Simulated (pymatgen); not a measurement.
# KAu₅: X-ray and neutron lines compared

KAu₅, hexagonal, space group P6/mmm (No. 191); a = 5.663 Å and c = 4.483 Å. Both patterns were computed from this one structure by kinematic theory, for X-rays of 0.7749 Å and neutrons of 1.5402 Å (nuclear scattering alone). The axis Q = 4π sin θ/λ doesn’t depend on the wavelength, so lines of the same planes stand at the same place.

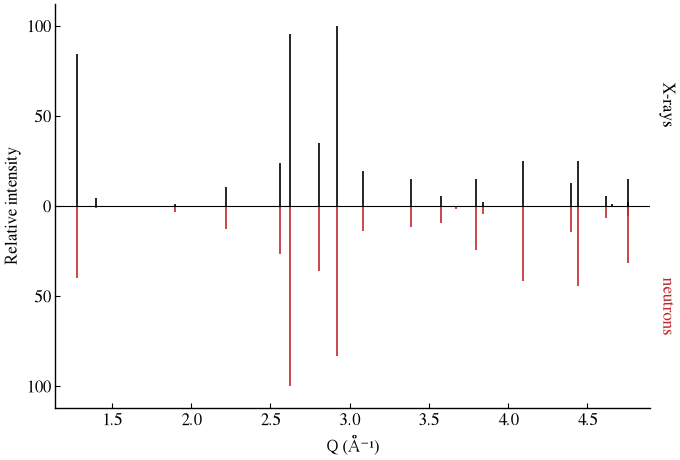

In the range that both cover, (201) (d = 2.151 Å) is the strongest line with X-rays and (111) (d = 2.394 Å) with neutrons. (100) goes from 84 % with X-rays to 40 % with neutrons. X-rays scatter from electrons, so Au with 79 of them outweighs K with 19, and the atoms' scattering falls off towards high Q. Neutrons scatter from nuclei, without such a fall-off, and with scattering lengths that have nothing to do with the number of electrons: 7.6 fm for Au and 3.7 fm for K. The X-ray pattern was computed with B factors of 0.7 to 0.8 Å², the neutron pattern with B factors of 0.6 to 0.8 Å². Both patterns are scaled to their strongest line in the range shown, and some weak lines are left out.

Run times and hardware (pymatgen, KAu5), all on 1 thread of Arm Neoverse V1, shared host:

| run | wall time |
| --- | --- |
| X-ray powder pattern | 1.5 s |
| neutron powder pattern | 1.5 s |
